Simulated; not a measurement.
# AgCl: band gap under strain

AgCl, cubic, space group Pm3̄m (No. 221); a = 3.269 Å. The plane perpendicular to [111] was stretched or squeezed and the cell left free along [111], as in a thin film on a substrate; bands by Quantum ESPRESSO with LDA. The gap is that between the band edges, searched over the whole zone.

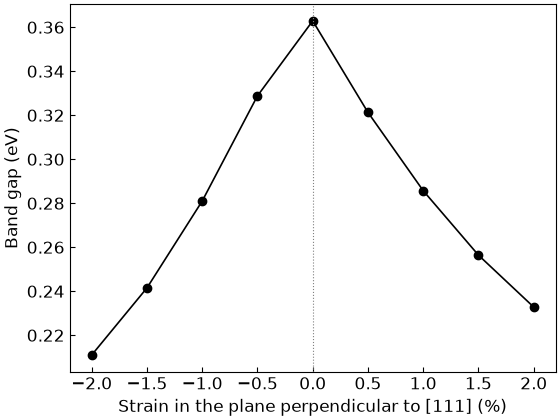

Strain of either sign narrows the gap from its 0.36 eV at rest: compression by 68 meV per percent, stretching by 83 meV per percent, taken from the steps next to rest. Such a kink is the mark of degenerate band edges: strain makes directions of the cubic crystal unequal, the levels or valleys part, and the one that moves into the gap sets it. Gaps from LDA tend to fall short of measured ones. The runs have no spin–orbit coupling. This is not the usual form of AgCl, which has the space group Fm3̄m.

Values given without a source come from calculations.

Wall times in the study that this comes from, which may hold more runs than are used here (Quantum ESPRESSO's pw.x, LDA, AgCl, 2 atoms, cutoff 40 Ry), all on 4 MPI ranks of AMD EPYC 9R14 (Zen 4), shared host:

| run | k-mesh | dense mesh | runs | wall time |
| --- | --- | --- | --- | --- |
| SCF | 6×6×6 | – | 1 | 2.8 s |
| cell relaxation | 8×8×8 | – | 1 | 16 s |
| SCF | 8×8×8 | – | 29 | 3.1 to 4.3 s each |
| states at fixed density | 12×12×12 | 12×12×12 | 9 | 5.4 to 5.6 s each |
| bands at fixed density | – | – | 18 | 2.3 to 5.1 s each |

Each time is that of one step. Some steps read the files of earlier runs, which need not all be listed here.

[This study's Quantum ESPRESSO runs used version 7.5.]
